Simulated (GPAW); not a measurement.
**Diamond (Fd-3m, 2 atoms a cell): changed settings of a GW run in GPAW**

What do changed inputs do to GW on Diamond (Fd-3m, 2 atoms a cell)?

Program: GPAW 26.7.0. Level of theory: LDA and many-body steps on it, plane waves. Results are calculated unless marked as measured.

## 1. The structure

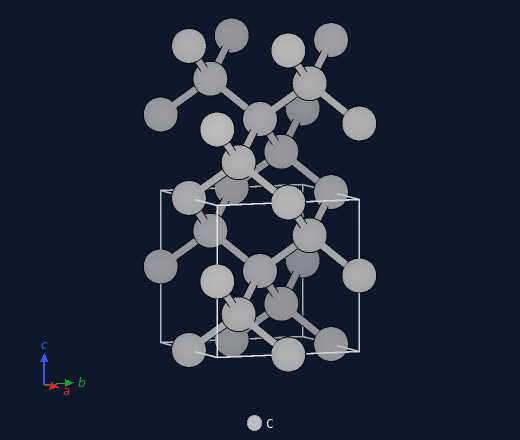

Start, viewed slightly off an axis; carbon light grey. 1×1×2 cells are drawn. This picture shows the conventional cell, with its axes. Some periodic images of atoms are drawn too.

Coordinates:

```xyz
2
Lattice="0.0000 1.7834 1.7834 1.7834 0.0000 1.7834 1.7834 1.7834 0.0000" Properties=species:S:1:pos:R:3 pbc="T T T"
C     0.0000    0.0000    0.0000
C     0.8917    0.8917    0.8917
```

The cell and positions come from the Crystallography Open Database and are kept as given unless a step says otherwise.

## 2. Base

This step: GPAW 26.7.0; G0W0 on LDA, plane waves, PAW.

G0W0 replaces the xc potential by the self-energy, built once from these orbitals. Only a window of levels is corrected, while the sums run over the empty bands that the input names.

Contents of run.py:

```python
import json
import numpy as np
from gpaw.mpi import world
from gpaw.response.g0w0 import G0W0

gw = G0W0('full.gpw',
    filename='gw',
    kpts=[0, 12],
    bands=(2, 6),
    ecut=105,
    nbands=27,
    integrate_gamma='WS',
    ppa=True)
gw.calculate()
res = {mode: {k: v for k, v in r.items() if k != 'sigma_eskwn'}
       for mode, r in gw.all_results.items()}

if world.rank == 0:
    with open('result.json', 'w') as f:
        json.dump(res, f, default=lambda x: x.tolist())
```

Launch:

```bash
$ mpirun -n 8 gpaw python run.py
```

Numbers of over 12 decimals in the logs are rounded to 6 here.

Log:

```text
Using integrator: PointIntegrator
FrequencyGridDescriptor(from 0.000+0.000j to 0.000+27.211j eV, 2 points)
Nonperiodic BCs:  [False False False]
Using integrator: PointIntegrator
FrequencyGridDescriptor(from 0.000+0.000j to 0.000+27.211j eV, 2 points)
Nonperiodic BCs:  [False False False]
  ___  _ _ _
 |   || | | |
 | | || | | |
 |__ ||_____|
 |___|

BZ k-points: Symmetries present (total): 24

  [... matrices ...]
512 k-points: 8 x 8 x 8 Monkhorst-Pack grid + [1/16,1/16,1/16]
29 k-points in the irreducible part of the Brillouin zone
       k-points in crystal coordinates                weights
   0:     0.00000000    0.00000000    0.00000000          1/512
   1:     0.12500000    0.12500000    0.00000000          6/512
   2:     0.12500000    0.12500000    0.12500000          8/512
   3:     0.25000000    0.12500000    0.12500000         12/512
   4:     0.25000000    0.25000000    0.00000000          6/512
   5:     0.25000000    0.25000000    0.12500000         24/512
   6:     0.25000000    0.25000000    0.25000000          8/512
   7:     0.37500000    0.25000000   -0.37500000         24/512
   8:     0.37500000    0.25000000    0.12500000         24/512
   9:     0.37500000    0.25000000    0.25000000         24/512
          ...
  28:     0.50000000    0.50000000    0.50000000          4/512

Distributing spins, k-points and bands (1 x 2 x 4) over 8 processes
Number of blocks: 1

Quasi particle states:
k-points (IBZ indices): [0, 12]
Band range: (2, 6)
  [... matrices ...]
Computational parameters:
Plane wave cut-off: 105 eV
Number of bands: 27
Coulomb cutoff: None
Broadening: 0.1 eV

fxc modes: GW
Kernel: RPA
Using Godby-Needs plasmon-pole approximation:
  Fitting energy: i*E0, E0 = 1.000 Hartree
Summing all q:

Calculating screened Coulomb potential
No Coulomb truncation
FrequencyGridDescriptor(from 0.000+0.000j to 0.000+27.211j eV, 2 points)
Removing empty qpoint cache files...

Calculating chi0 body with:
    Ground state adapter containing:
    Number of spins: 1
    Number of kpoints: 512
    Number of irreducible kpoints: 29
    Number of completely occupied states: 4
    Number of partially occupied states: 4
    Occupied states memory: 0.205994 M / cpu

    Linear response parametrization:
    q_c: [0.0, 0.0, 0.0]
    Number of frequency points: 2
    Planewave cutoff: 105.0
    Number of bands: 27
    Number of planewaves: 27
    Broadening (eta): 1e-06
    comm.size: 8
    kncomm.size: 8
    blockcomm.size: 1

    Memory estimate of potentially large arrays:
        chi0_wGG: 0.022247 M / cpu
Integrating chi0 body.

Symmetries of q_c:
    Direct symmetries (Uq -> q): 24
    Indirect symmetries (TUq -> q): 24
In total 48 allowed symmetries.

  [... matrices ...]
29 groups of equivalent kpoints. 94.3359375% reduction.

Integral kind: response function
Integrating chi0 head and wings.

Symmetries of q_c:
    Direct symmetries (Uq -> q): 24
    Indirect symmetries (TUq -> q): 24
In total 48 allowed symmetries.

  [... matrices ...]
29 groups of equivalent kpoints. 94.3359375% reduction.

Integral kind: response function wings

Calculating chi0 body with:
    Ground state adapter containing:
    Number of spins: 1
    Number of kpoints: 512
    Number of irreducible kpoints: 29
    Number of completely occupied states: 4
    Number of partially occupied states: 4
    Occupied states memory: 0.205994 M / cpu

[... the further q-points ...]

Results:
f:      Occupation numbers
eps:     KS-eigenvalues [eV]
vxc:     KS vxc [eV]
exx:     Exact exchange [eV]
sigma:   Self-energies [eV]
dsigma:  Self-energy derivatives
Z:       Renormalization factors
qp:      QP-energies [eV]

k-point 0 (0): (0.000, 0.000, 0.000)                GW
band       f     eps     vxc     exx   sigma  dsigma       Z      qp
                                                                   GW
   2   1.000  11.806 -18.019 -20.027   2.078  -0.200   0.833  11.864
   3   1.000  11.806 -18.019 -20.027   2.078  -0.200   0.833  11.864
   4   0.000  17.354 -16.713 -10.346  -4.327  -0.199   0.834  19.055
   5   0.000  17.354 -16.713 -10.346  -4.327  -0.199   0.834  19.055

k-point 1 (12): (0.375, 0.375, 0.000)                GW
band       f     eps     vxc     exx   sigma  dsigma       Z      qp
                                                                   GW
   2   1.000   6.070 -16.798 -21.028   3.670  -0.230   0.813   5.615
   3   1.000   6.070 -16.798 -21.028   3.670  -0.230   0.813   5.615
   4   0.000  15.908 -15.366  -9.666  -4.290  -0.185   0.844  17.098
   5   0.000  18.459 -14.392  -8.153  -4.831  -0.184   0.845  19.649
```

It took 10 s on 8 MPI ranks of Intel Xeon 6975P-C (Granite Rapids), shared host; peak memory 1.7 GiB.

Numbers from this step:

```yaml
g0w0_gap_on_the_points_computed: 5.233 eV
least_direct_g0w0_gap_on_the_computed_points: 7.191 eV
z_at_the_valence_top: 0.8330
z_at_the_conduction_bottom: 0.8437
starting_gap_on_the_mesh: 4.102 eV
k_of_the_valence_top: 0, 0, 0
k_of_the_conduction_bottom: 0.375, 0.375, 0
```

The gap on the mesh goes from 4.10 eV to 5.23 eV, a correction of +1.13 eV.

## 3. No empty band in the sums

run.py: that of step 2 with these lines changed.

```diff
@@ -9,4 +9,4 @@
     bands=(2, 6),
-    ecut=105,
-    nbands=27,
+    ecut=140,
+    nbands=4,
     integrate_gamma='WS',
```

Launch:

```bash
$ mpirun -n 8 gpaw python run.py
```

Log:

```text
Using integrator: PointIntegrator
FrequencyGridDescriptor(from 0.000+0.000j to 0.000+27.211j eV, 2 points)
Nonperiodic BCs:  [False False False]
Using integrator: PointIntegrator
FrequencyGridDescriptor(from 0.000+0.000j to 0.000+27.211j eV, 2 points)
Nonperiodic BCs:  [False False False]
  ___  _ _ _
 |   || | | |
 | | || | | |
 |__ ||_____|
 |___|

BZ k-points: Symmetries present (total): 24

  [... matrices ...]
512 k-points: 8 x 8 x 8 Monkhorst-Pack grid + [1/16,1/16,1/16]
29 k-points in the irreducible part of the Brillouin zone
       k-points in crystal coordinates                weights
   0:     0.00000000    0.00000000    0.00000000          1/512
   1:     0.12500000    0.12500000    0.00000000          6/512
   2:     0.12500000    0.12500000    0.12500000          8/512
[...]
9:     0.37500000    0.25000000    0.25000000         24/512
          ...
  28:     0.50000000    0.50000000    0.50000000          4/512

Distributing spins, k-points and bands (1 x 2 x 4) over 8 processes
Number of blocks: 1

Quasi particle states:
k-points (IBZ indices): [0, 12]
Band range: (2, 6)
  [... matrices ...]
Computational parameters:
Plane wave cut-off: 140 eV
Number of bands: 4
Coulomb cutoff: None
Broadening: 0.1 eV

fxc modes: GW
Kernel: RPA
Using Godby-Needs plasmon-pole approximation:
  Fitting energy: i*E0, E0 = 1.000 Hartree
Summing all q:

Calculating screened Coulomb potential
No Coulomb truncation
FrequencyGridDescriptor(from 0.000+0.000j to 0.000+27.211j eV, 2 points)
Removing empty qpoint cache files...

Calculating chi0 body with:
    Ground state adapter containing:
    Number of spins: 1
    Number of kpoints: 512
    Number of irreducible kpoints: 29
    Number of completely occupied states: 4
[...]
q_c: [0.0, 0.0, 0.0]
    Number of frequency points: 2
    Planewave cutoff: 140.0
    Number of bands: 4
    Number of planewaves: 51
    Broadening (eta): 1e-06
    comm.size: 8
    kncomm.size: 8
    blockcomm.size: 1

    Memory estimate of potentially large arrays:
        chi0_wGG: 0.079376 M / cpu
Integrating chi0 body.

Symmetries of q_c:
    Direct symmetries (Uq -> q): 24
    Indirect symmetries (TUq -> q): 24
In total 48 allowed symmetries.

  [... matrices ...]
29 groups of equivalent kpoints. 94.3359375% reduction.

Integral kind: response function
Integrating chi0 head and wings.

Symmetries of q_c:
    Direct symmetries (Uq -> q): 24
    Indirect symmetries (TUq -> q): 24
In total 48 allowed symmetries.

  [... matrices ...]
29 groups of equivalent kpoints. 94.3359375% reduction.

Integral kind: response function wings

Calculating chi0 body with:
    Ground state adapter containing:
    Number of spins: 1
    Number of kpoints: 512
    Number of irreducible kpoints: 29
    Number of completely occupied states: 4
    Number of partially occupied states: 4
    Occupied states memory: 0.205994 M / cpu

[... the further q-points ...]

Results:
f:      Occupation numbers
eps:     KS-eigenvalues [eV]
vxc:     KS vxc [eV]
exx:     Exact exchange [eV]
sigma:   Self-energies [eV]
dsigma:  Self-energy derivatives
Z:       Renormalization factors
qp:      QP-energies [eV]

k-point 0 (0): (0.000, 0.000, 0.000)                GW
band       f     eps     vxc     exx   sigma  dsigma       Z      qp
                                                                   GW
   2   1.000  11.806 -18.019 -20.027     nan     nan     nan     nan
   3   1.000  11.806 -18.019 -20.027     nan     nan     nan     nan
   4   0.000  17.354 -16.713 -10.346     nan     nan     nan     nan
[...]
k-point 1 (12): (0.375, 0.375, 0.000)                GW
band       f     eps     vxc     exx   sigma  dsigma       Z      qp
                                                                   GW
[...]
4   0.000  15.908 -15.366  -9.666     nan     nan     nan     nan
   5   0.000  18.459 -14.392  -8.153     nan     nan     nan     nan
```

The job ended after 6.2 s (8 MPI ranks; peak memory 1.7 GiB; 47 s of CPU time).

The run ended normally, though the input holds a fault or crude settings.

The fault put into this input: no empty band in the sums.

## 4. Side by side

Times are wall times on 8 MPI ranks of Intel Xeon 6975P-C (Granite Rapids), shared host, good to a factor of about two.

```
 run   mesh  bands  screening cutoff (eV)  DFT gap (eV)  gap on the mesh (eV)  direct (eV)  time
base  8×8×8     27                    105         4.102                 5.233        7.191  10 s
```

## 5. Results

```json
{"base": "5.233 eV", "known limits": "not at the basis limit"}
```

What this shows: Bands and cutoff are finite, so the gap is not at the basis limit. The miss can reach some tenths of an eV and take either sign; the mesh is an error of its own. These stock PAW sets were not made for GW. In the G0W0 run levels were corrected at 2 k points alone, so a gap called «on the mesh» is the least over those, and an edge elsewhere would be missed.

[Paths, hosts, dates, memory and timing lines, banners, echoed tables and standing remarks are left out of the program output.]

[Logs are printed without paths, hosts, clocks, repeated set-up lines and the standing remarks that a program may print on its own settings, such as how far it seeks lower states.]

[Runs of the session that timed out or met a known fault of the program may be left out.]

[Hosts, paths, dates, database ids (printed as entryN), source tags and the programs' standing remarks are cut or masked in the printed files.]
